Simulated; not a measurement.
# V_F(2) in YF₃ by PBEsol and r²SCAN

An F vacancy (V_F(2)) in YF₃ (Pnma), in a supercell of 64 atoms, run with PBEsol and with r²SCAN, both on PBEsol geometries, the first with 2 × 2 × 2 k-points, the second with the zone centre alone. Chemical potentials are those of the pure elements in each functional. For F this is the F-rich limit, where the defect costs the most; other conditions shift all charge states alike. Each panel has its own valence edge at zero. The table lists the levels that lie inside the gap in both.

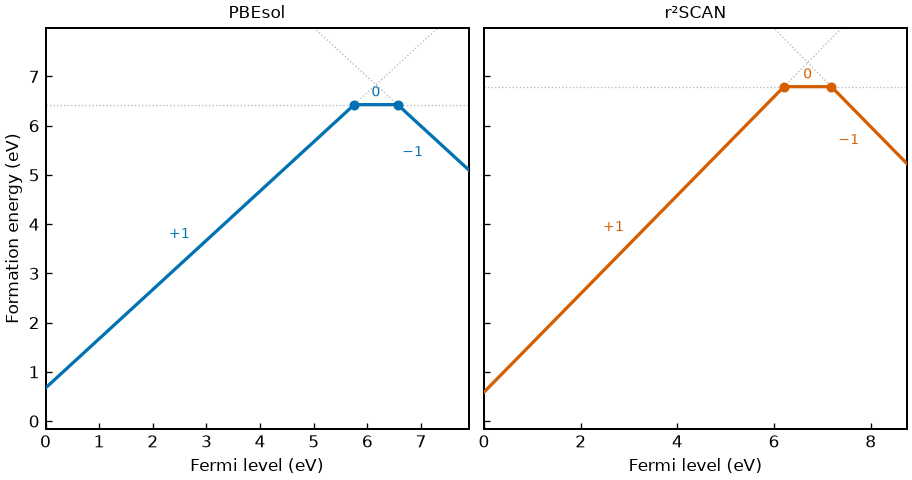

| level above the valence edge (eV) | PBEsol | r²SCAN |
| --- | --- | --- |
| ε(+1/0) | 5.76 | 6.21 |
| ε(0/−1) | 6.56 | 7.18 |
| gap | 7.89 | 8.75 |

The gap opens from 7.89 eV in PBEsol to 8.75 eV in r²SCAN. Through the gap the lowest state goes +1 → 0 → −1 in both. Of the levels inside both gaps, counted from each one's valence edge, ε(0/−1) moves the most, up by 0.62 eV. Under these conditions the neutral defect costs 6.43 eV in PBEsol and 6.79 eV in r²SCAN. The k-points differ too, so differences of a tenth of an eV needn't come from the functional. Charge states from +1 to −1 were run. Dotted lines continue the other charge states.

Unless a measurement is named, the values are calculated.

Measured cost of this study's runs, whether or not they are used above, all on 4 threads of Intel Xeon Platinum 8375C at 2.90GHz (Ice Lake), shared host:

| run | level | formula | atoms | charge | k-mesh | cutoff | runs | wall time |
| --- | --- | --- | --- | --- | --- | --- | --- | --- |
| cell relaxation | PBEsol | YF3 | 16 | 0 | 5×4×7 | 420 eV | 1 | 47 s |
| DFPT phonons | PBEsol | YF3 | 16 | 0 | 4×4×6 | 420 eV | 1 | 5.5 min |
| relaxation of atoms | PBEsol | Y16F47 | 63 | -1 to +1 | 1×1×1 | 420 eV | 2 | 20 to 29 s each |
| relaxation of atoms | PBEsol, spin-polarised | Y16F47 | 63 | 0 | 1×1×1 | 420 eV | 1 | 34 s |
| relaxation of atoms and bands | PBEsol | YF3 | 32 | 0 | 1×1×2 | 420 eV | 1 | 2.4 min |
| SCF, from a saved state | PBEsol | Y16F47 | 63 | -1 to +1 | 2×2×2 | 420 eV | 2 | 38 to 39 s each |
| SCF and fields at the nuclei, from a saved state | PBEsol, spin-polarised | Y16F47 | 63 | 0 | 2×2×2 | 420 eV | 1 | 84 s |
| SCF and bands | PBEsol | YF3 | 32 | 0 | 2×2×4 | 420 eV | 1 | 2.3 min |
| place-levels (post-processing) | PBEsol | Y16F47 | 63 | 0 | – | – | 1 | 0.2 s |
| SCF | r2SCAN | Y16F47 | 63 | -1 to +1 | 1×1×1 | 500 eV | 2 | 9.2 to 9.4 s each |
| SCF | r2SCAN, spin-polarised | Y16F47 | 63 | 0 | 1×1×1 | 500 eV | 1 | 33 s |
| SCF and bands | r2SCAN | YF3 | 32 | 0 | 1×1×2 | 500 eV | 1 | 3.1 min |
| place-levels (post-processing) | r2SCAN | Y16F47 | 63 | 0 | – | – | 1 | 0.19 s |

Each time is that of one step. Some steps read the files of earlier runs, which need not all be listed here.
